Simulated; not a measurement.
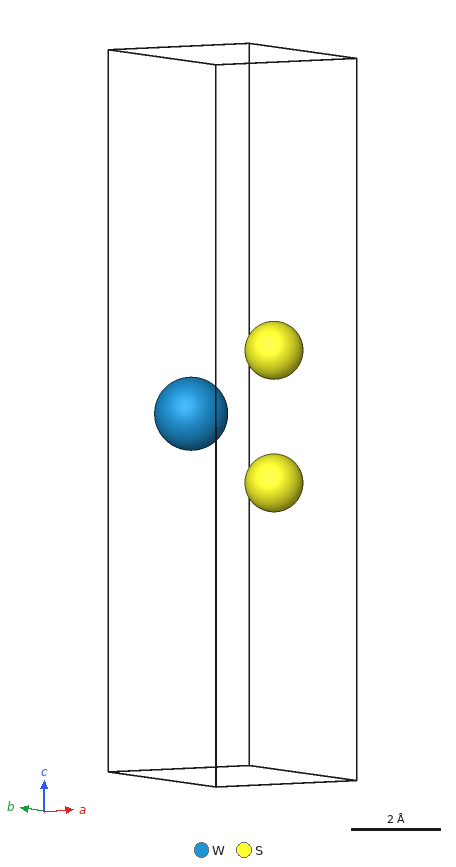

The figure gives a spheres-only picture of the atoms, viewed from the side at a slight tilt. The parallelepiped is the simulation cell.

WS2, a = 3.32 Å, b = 3.32 Å, c = 16.49 Å, α = 90.00°, β = 90.00°, γ = 120.00°.

All computed values are from DFT r2SCAN, scalar-relativistic, plane waves, PAW. Settings: a basis cut at 500 eV, k-mesh 12×12×2, Gaussian smearing of 0.02 eV, no spin polarisation.

> What does the calculation say: metal or gapped?

A semiconductor at this level, with a gap of 0.84 eV.

It derives from a structure listed in the Materials Project. The cell was then strained or its atoms displaced on purpose. It was run through an electronic-structure code as a DFT input.

Time and hardware: the run behind this (3 atoms in its input, 2 SCF iterations) took 52 s on one thread of AMD EPYC (Zen 3), with a peak memory of 0.69 GiB. The host was shared, and the program was a development build.
